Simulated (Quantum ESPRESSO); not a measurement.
# CrCuO2: magnetism against volume

Aim: follow moments and order energies of CrCuO2 with volume.

Calculated with Quantum ESPRESSO 7.5; PBE with U = 3.5 eV on Cr d and U = 6 eV on Cu d (ortho-atomic projectors); plane waves with GBRV 1.5 PBE potentials, no spin-orbit coupling.

## Step 1: Starting point

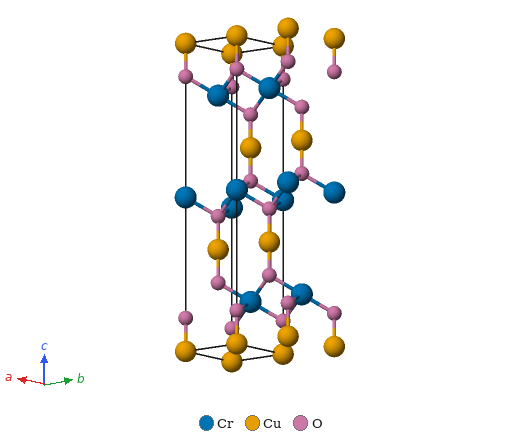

Start, viewed from a free direction; chromium blue, copper orange, oxygen pink. 1×2×1 cells are drawn. This picture shows the conventional cell, with its axes. Some periodic images of atoms are drawn too.

The cell comes from the Crystallography Open Database.

## Step 2: Volume 0.92, ferro ++

All lengths scale alike; the factor is that of the volume. Atoms keep their fractional places. Seeded atoms are those given a starting moment.

The input, pw.in:

```
&CONTROL
  calculation = 'scf'
  prefix = 'pwscf'
  outdir = './tmp'
  pseudo_dir = './pseudo'
  disk_io = 'nowf'
  tprnfor = .true.
  tstress = .true.
/
&SYSTEM
  ibrav = 0
  celldm(1) = 8
  nat = 4
  ntyp = 3
  ecutwfc = 40
  ecutrho = 280
  nbnd = 33
  occupations = 'smearing'
  smearing = 'fd'
  degauss = 0.00367493
  nspin = 2
  starting_magnetization(1) = 0.2143
  starting_magnetization(2) = 0.0526
  starting_magnetization(3) = 0
/
&ELECTRONS
  conv_thr = 8d-09
  electron_maxstep = 150
  mixing_beta = 0.3
/
ATOMIC_SPECIES
Cr     51.9961 cr_pbe_v1.5.uspp.F.UPF
Cu     63.5460 cu_pbe_v1.2.uspp.F.UPF
O      15.9990 o_pbe_v1.2.uspp.F.UPF
CELL_PARAMETERS alat
   0.3415556684387    0.1971972571144    1.3095226408158
  -0.3415556684387    0.1971972571144    1.3095226408158
   0.0000000000000   -0.3943945142311    1.3095226408158
ATOMIC_POSITIONS crystal
Cr      0.5000000000    0.5000000000    0.5000000000
Cu      0.0000000000    0.0000000000    0.0000000000
O       0.1079200000    0.1079200000    0.1079200000
O       0.8920800000    0.8920800000    0.8920800000
K_POINTS automatic
8 8 8 0 0 0
HUBBARD {ortho-atomic}
U Cr-3d 3.5000
U Cu-3d 6.0000
```

Command:

```console
$ OMP_NUM_THREADS=1 mpirun -n 2 pw.x -nk 2 -in pw.in > pw.out
```

Log:

```text
Program PWSCF v.7.5 starts

     Message from routine setup:
     using ibrav=0 with symmetry is DISCOURAGED, use correct ibrav instead

     K-points division:     npool     =       2
     Subspace diagonalization in iterative solution of the eigenvalue problem:

     bravais-lattice index     =            0
     lattice parameter (alat)  =       8.0000  a.u.
     unit-cell volume          =     270.9546 (a.u.)^3
     number of atoms/cell      =            4
     number of atomic types    =            3
     number of electrons       =        45.00
     number of Kohn-Sham states=           33
     kinetic-energy cutoff     =      40.0000  Ry
     charge density cutoff     =     280.0000  Ry
     scf convergence threshold =      8.0E-09
     mixing beta               =       0.3000
     number of iterations used =            8  plain     mixing
     Exchange-correlation= SLA  PW   PBE  PBE
                           (   1   4   3   4   0   0   0)
     Hubbard projectors: ortho-atomic
     Hubbard parameters of DFT+U (Dudarev formulation) in eV:
     U(Cr-3d) =  3.5000
     U(Cu-3d) =  6.0000

     Internal variables: lda_plus_u =T, lda_plus_u_kind = 0

     Internal variables: orbital_resolved =F, hub_pot_fix =F, apply_U = F

     celldm(1)=   8.000000  celldm(2)=   0.000000  celldm(3)=   0.000000
     celldm(4)=   0.000000  celldm(5)=   0.000000  celldm(6)=   0.000000

     crystal axes: (cart. coord. in units of alat)
               a(1) = (   0.341556   0.197197   1.309523 )
               a(2) = (  -0.341556   0.197197   1.309523 )
               a(3) = (   0.000000  -0.394395   1.309523 )

     reciprocal axes: (cart. coord. in units 2 pi/alat)
               b(1) = (  1.463890  0.845177  0.254546 )
               b(2) = ( -1.463890  0.845177  0.254546 )
               b(3) = (  0.000000 -1.690355  0.254546 )

     PseudoPot. # 1 for Cr read from file:
     cr_pbe_v1.5.uspp.F.UPF
     Pseudo is Ultrasoft + core correction, Zval = 14.0

     PseudoPot. # 2 for Cu read from file:
     cu_pbe_v1.2.uspp.F.UPF
     Pseudo is Ultrasoft + core correction, Zval = 19.0

     PseudoPot. # 3 for O  read from file:
     o_pbe_v1.2.uspp.F.UPF
     Pseudo is Ultrasoft + core correction, Zval =  6.0

     atomic species   valence    mass     pseudopotential
     Cr               14.00    51.99610     Cr( 1.00)
     Cu               19.00    63.54600     Cu( 1.00)
     O                 6.00    15.99900     O ( 1.00)

     Starting magnetic structure
     atomic species   magnetization
     Cr              0.214
     Cu              0.053
     O               0.000

     12 Sym. Ops., with inversion, found

   Cartesian axes

     site n.     atom                  positions (alat units)
         1        Cr     tau(   1) = (   0.0000000  -0.0000000   1.9642840  )
         2        Cu     tau(   2) = (   0.0000000   0.0000000   0.0000000  )
         3        O      tau(   3) = (  -0.0000000  -0.0000000   0.4239711  )
         4        O      tau(   4) = (  -0.0000000  -0.0000000   3.5045969  )

     number of k points=    65  Fermi-Dirac smearing, width (Ry)=  0.0037
                       cart. coord. in units 2pi/alat
        k(    1) = (   0.0000000   0.0000000   0.0000000), wk =   0.0019531
        k(    2) = (   0.0000000  -0.2112944   0.0318182), wk =   0.0117188
        k(    3) = (   0.0000000  -0.4225887   0.0636364), wk =   0.0117188
        k(    4) = (   0.0000000  -0.6338831   0.0954546), wk =   0.0117188
        k(    5) = (  -0.0000000   0.8451774  -0.1272728), wk =   0.0058594
        [... 60 further k-points ...]

     Dense  grid:    21439 G-vectors     FFT dimensions: (  60,  60,  60)

     Smooth grid:     9115 G-vectors     FFT dimensions: (  45,  45,  45)

     Check: negative core charge=   -0.000006
     Generating pointlists ...
     new r_m :   0.1885 (alat units)  1.5080 (a.u.) for type    1
     new r_m :   0.1749 (alat units)  1.3991 (a.u.) for type    2
     new r_m :   0.1749 (alat units)  1.3991 (a.u.) for type    3

     Initial potential from superposition of free atoms

     starting charge      43.0000, renormalised to      45.0000

     negative rho (up, down):  8.478E-04 5.442E-04

     STARTING HUBBARD OCCUPATIONS:

     =================== HUBBARD OCCUPATIONS ===================
     ------------------------ ATOM    1 ------------------------
     Tr[ns(  1)] (up, down, total) =   3.40000  0.00000  3.40000
     Atomic magnetic moment for atom   1 =   3.40000
     [... lines left out ...]
     ------------------------ ATOM    2 ------------------------
     Tr[ns(  2)] (up, down, total) =   5.00000  3.00000  8.00000
     Atomic magnetic moment for atom   2 =   2.00000
     [... lines left out ...]
     Number of occupied Hubbard levels =   11.4000

     Atomic wfc used for Hubbard projectors are orthogonalized

     Starting wfcs are   31 randomized atomic wfcs +    2 random wfcs

     Self-consistent Calculation

     iteration #  1     ecut=    40.00 Ry     beta= 0.30
     Davidson diagonalization with overlap
     ethr =  1.00E-02,  avg # of iterations =  5.4

     =================== HUBBARD OCCUPATIONS ===================
     ------------------------ ATOM    1 ------------------------
     Tr[ns(  1)] (up, down, total) =   3.37434  0.39559  3.76993
     Atomic magnetic moment for atom   1 =   2.97874
     [... lines left out ...]
     ------------------------ ATOM    2 ------------------------
     Tr[ns(  2)] (up, down, total) =   4.51377  3.49183  8.00560
     Atomic magnetic moment for atom   2 =   1.02194
     [... lines left out ...]
     Number of occupied Hubbard levels =   11.7755

     negative rho (up, down):  4.049E-04 1.220E-03

     total energy              =    -642.24535070 Ry
     estimated scf accuracy    <       4.52579311 Ry

     total magnetization       =     3.86 Bohr mag/cell
     absolute magnetization    =     4.20 Bohr mag/cell

     iteration #  2     ecut=    40.00 Ry     beta= 0.30
     Davidson diagonalization with overlap
     ethr =  1.00E-02,  avg # of iterations =  2.3

     negative rho (up, down):  1.378E-04 1.557E-03

     total energy              =    -643.55537612 Ry
     estimated scf accuracy    <       1.61709117 Ry

     total magnetization       =     3.00 Bohr mag/cell
     absolute magnetization    =     3.16 Bohr mag/cell

     [... further iterations left out ...]

     iteration # 14     ecut=    40.00 Ry     beta= 0.30
     Davidson diagonalization with overlap
     ethr =  1.24E-10,  avg # of iterations =  2.3

     negative rho (up, down):  0.000E+00 4.290E-03

     total energy              =    -643.73738882 Ry
     estimated scf accuracy    <       0.00000010 Ry

     total magnetization       =     3.00 Bohr mag/cell
     absolute magnetization    =     3.11 Bohr mag/cell

     iteration # 15     ecut=    40.00 Ry     beta= 0.30
     Davidson diagonalization with overlap
     ethr =  1.24E-10,  avg # of iterations =  2.1

     negative rho (up, down):  0.000E+00 4.290E-03

     Magnetic moment per site  (integrated on atomic sphere of radius R)
     atom   1 (R=0.188)  charge= 10.8117  magn=  2.4223
     atom   2 (R=0.175)  charge= 16.1405  magn=  0.0033
     atom   3 (R=0.175)  charge=  5.0847  magn= -0.0099
     atom   4 (R=0.175)  charge=  5.0847  magn= -0.0099

     End of self-consistent calculation

     =================== HUBBARD OCCUPATIONS ===================
     ------------------------ ATOM    1 ------------------------
     Tr[ns(  1)] (up, down, total) =   3.58267  0.60110  4.18377
     Atomic magnetic moment for atom   1 =   2.98157
     [... lines left out ...]
     ------------------------ ATOM    2 ------------------------
     Tr[ns(  2)] (up, down, total) =   4.74732  4.74920  9.49651
     Atomic magnetic moment for atom   2 =  -0.00188
     [... lines left out ...]
     Number of occupied Hubbard levels =   13.6803

     Number of k-points >= 100: set verbosity='high' to print the bands.

     the Fermi energy is    13.6703 ev

!    total energy              =    -643.73738887 Ry
     estimated scf accuracy    <          1.6E-09 Ry
     smearing contrib. (-TS)   =      -0.00000000 Ry
     internal energy E=F+TS    =    -643.73738887 Ry

     The total energy is F=E-TS. E is the sum of the following terms:
     one-electron contribution =    -400.21850657 Ry
     hartree contribution      =     226.04310928 Ry
     xc contribution           =     -76.41160799 Ry
     ewald contribution        =    -393.37344139 Ry
     Hubbard energy            =       0.22305780 Ry

     total magnetization       =     3.00 Bohr mag/cell
     absolute magnetization    =     3.11 Bohr mag/cell

     convergence has been achieved in  15 iterations

     negative rho (up, down):  0.000E+00 4.290E-03

     Forces acting on atoms (cartesian axes, Ry/au):

     atom    1 type  1   force =     0.00000000    0.00000000    0.00000000
     atom    2 type  2   force =     0.00000000    0.00000000    0.00000000
     atom    3 type  3   force =    -0.00000000   -0.00000000   -0.00689458
     atom    4 type  3   force =    -0.00000000   -0.00000000    0.00689458

     Total force =     0.009750     Total SCF correction =     0.000016

     Computing stress (Cartesian axis) and pressure

     negative rho (up, down):  0.000E+00 4.290E-03
          total   stress  (Ry/bohr**3)                   (kbar)     P=      299.20
   0.00182785  -0.00000000  -0.00000000          268.89       -0.00       -0.00
   0.00000000   0.00182785   0.00000000            0.00      268.89        0.00
   0.00000000   0.00000000   0.00244600            0.00        0.00      359.82

=------------------------------------------------------------------------------=
   JOB DONE.
=------------------------------------------------------------------------------=
```

The job ended after 95 s (2 MPI ranks of Intel Xeon 6975P-C (Granite Rapids), shared host; peak memory 0.38 GiB; 3.1 min of CPU time).

Spin moment in the atom's sphere by atom:

| atom | spin moment in the atom's sphere (μB) |
| --- | --- |
| Cr1 | 2.42 |
| Cu2 | 0.00 |
| O3 | -0.01 |
| O4 | -0.01 |

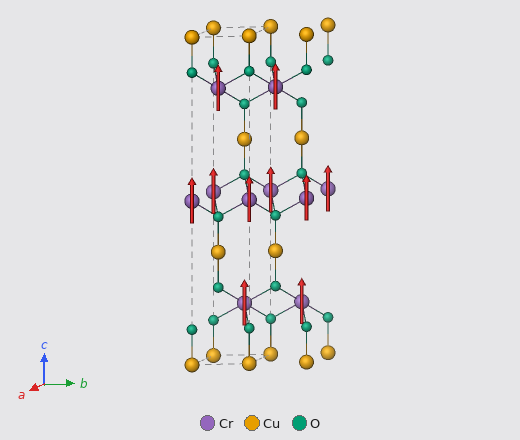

Spin moment in the atom's sphere as arrows, the longest 2.42 μB. Up and down stand for the sign. Arrows give size and sign along the axis of quantisation, drawn up and down the page. 1×2×1 conventional cells are drawn. Some periodic images of atoms are drawn too.

Numbers from this step:

| Item | Value |
| --- | --- |
| smearing term TS | 1.98e-11 eV |
| pressure | 29.92 GPa |
| magnetization | 3 μB |
| absolute magnetization | 3.106 μB |
| final state | ferromagnetic |

The typed signs were not kept.

## Step 3: Volume 0.92, ferri +-

pw.in: that of step 2 with these lines changed.

```diff
@@ -16,3 +16,3 @@
   ecutrho = 280
-  nbnd = 33
+  nbnd = 32
   occupations = 'smearing'
@@ -22,3 +22,3 @@
   starting_magnetization(1) = 0.2143
-  starting_magnetization(2) = 0.0526
+  starting_magnetization(2) = -0.0526
   starting_magnetization(3) = 0
```

Log:

```text
     [... lines left out ...]
Program PWSCF v.7.5 starts
     [... lines left out ...]
     number of atoms/cell      =            4
     [... lines left out ...]
     number of electrons       =        45.00
     number of Kohn-Sham states=           32
     kinetic-energy cutoff     =      40.0000  Ry
     charge density cutoff     =     280.0000  Ry
     scf convergence threshold =      8.0E-09
     [... lines left out ...]
     12 Sym. Ops., with inversion, found
     [... lines left out ...]
     number of k points=    65  Fermi-Dirac smearing, width (Ry)=  0.0037
     [... lines left out ...]
     iteration # 15     ecut=    40.00 Ry     beta= 0.30
     [... lines left out ...]
     Magnetic moment per site  (integrated on atomic sphere of radius R)
     atom   1 (R=0.188)  charge= 10.8117  magn=  2.4223
     atom   2 (R=0.175)  charge= 16.1405  magn=  0.0033
     atom   3 (R=0.175)  charge=  5.0847  magn= -0.0099
     atom   4 (R=0.175)  charge=  5.0847  magn= -0.0099
     [... lines left out ...]
     Tr[ns(  1)] (up, down, total) =   3.58268  0.60109  4.18377
     [... lines left out ...]
     Tr[ns(  2)] (up, down, total) =   4.74730  4.74920  9.49651
     [... lines left out ...]
     the Fermi energy is    13.5993 ev
!    total energy              =    -643.73738887 Ry
     estimated scf accuracy    <          7.3E-10 Ry
     smearing contrib. (-TS)   =      -0.00000000 Ry
     [... lines left out ...]
     total magnetization       =     3.00 Bohr mag/cell
     absolute magnetization    =     3.11 Bohr mag/cell
     convergence has been achieved in  15 iterations
     [... lines left out ...]
     Total force =     0.009746     Total SCF correction =     0.000010
     [... lines left out ...]
          total   stress  (Ry/bohr**3)                   (kbar)     P=      298.98
     [... lines left out ...]
```

Run time: 94 s. Hardware: 2 MPI ranks; peak memory 0.38 GiB; 3.1 min of CPU time.

Spin moment in the atom's sphere by atom:

| atom | spin moment in the atom's sphere (μB) |
| --- | --- |
| Cr1 | 2.42 |
| Cu2 | 0.00 |
| O3 | -0.01 |
| O4 | -0.01 |

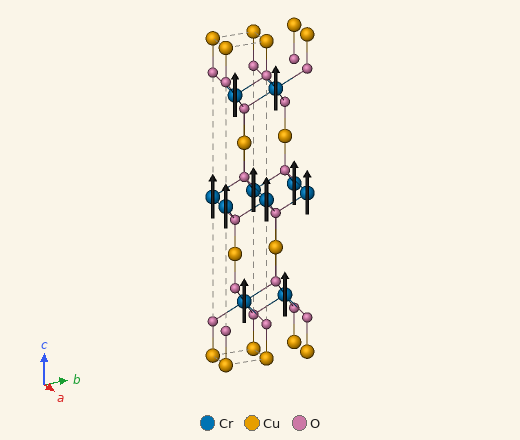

Spin moment in the atom's sphere as arrows, the longest 2.42 μB. Up and down stand for the sign. Arrows give size and sign along the axis of quantisation, drawn up and down the page. 1×2×1 conventional cells are drawn. Some periodic images of atoms are drawn too.

Read from the output:

| Property | Result |
| --- | --- |
| smearing term TS | 8.19e-12 eV |
| pressure | 29.90 GPa |
| magnetization | 3 μB |
| absolute magnetization | 3.106 μB |
| final state | ferromagnetic |

The typed signs were not kept.

## Step 4: Volume 0.92, no spin polarisation

pw.in: that of step 3 with these lines changed.

```diff
@@ -16,3 +16,3 @@
   ecutrho = 280
-  nbnd = 32
+  nbnd = 31
   occupations = 'smearing'
@@ -20,6 +20,2 @@
   degauss = 0.00367493
-  nspin = 2
-  starting_magnetization(1) = 0.2143
-  starting_magnetization(2) = -0.0526
-  starting_magnetization(3) = 0
 /
```

Log:

```text
     [... lines left out ...]
Program PWSCF v.7.5 starts
     [... lines left out ...]
     number of atoms/cell      =            4
     [... lines left out ...]
     number of electrons       =        45.00
     number of Kohn-Sham states=           31
     kinetic-energy cutoff     =      40.0000  Ry
     charge density cutoff     =     280.0000  Ry
     scf convergence threshold =      8.0E-09
     [... lines left out ...]
     12 Sym. Ops., with inversion, found
     [... lines left out ...]
     number of k points=    65  Fermi-Dirac smearing, width (Ry)=  0.0037
     [... lines left out ...]
     iteration # 16     ecut=    40.00 Ry     beta= 0.30
     [... lines left out ...]
     Tr[ns(  1)] =   4.32237
     [... lines left out ...]
     Tr[ns(  2)] =   9.49091
     [... lines left out ...]
     the Fermi energy is    13.3768 ev
!    total energy              =    -643.49034605 Ry
     estimated scf accuracy    <          6.6E-09 Ry
     smearing contrib. (-TS)   =      -0.00286010 Ry
     [... lines left out ...]
     convergence has been achieved in  16 iterations
     [... lines left out ...]
     Total force =     0.026230     Total SCF correction =     0.000137
     [... lines left out ...]
          total   stress  (Ry/bohr**3)                   (kbar)     P=      181.66
     [... lines left out ...]
```

It took 49 s on 2 MPI ranks; peak memory 0.27 GiB.

Read from the output:

| Quantity | Value |
| --- | --- |
| smearing term TS | 0.03891 eV |
| pressure | 18.17 GPa |
| final state | non-magnetic (no spin polarisation) |

(Part 1 of 2 ends here.)

[Logs and program files are shortened in this print: banners, set-up blocks, solver, clock and traceback lines can be left out without a mark of their own.]

[Logs are printed without paths, hosts, clocks, repeated set-up lines and the standing remarks that a program may print on its own settings, such as how far it seeks lower states.]

[Hosts, paths, dates, database ids (printed as entryN), source tags and the programs' standing remarks are cut or masked in the printed files.]

[Where a cell is said to come from a database of computed structures, the database is the Materials Project.]
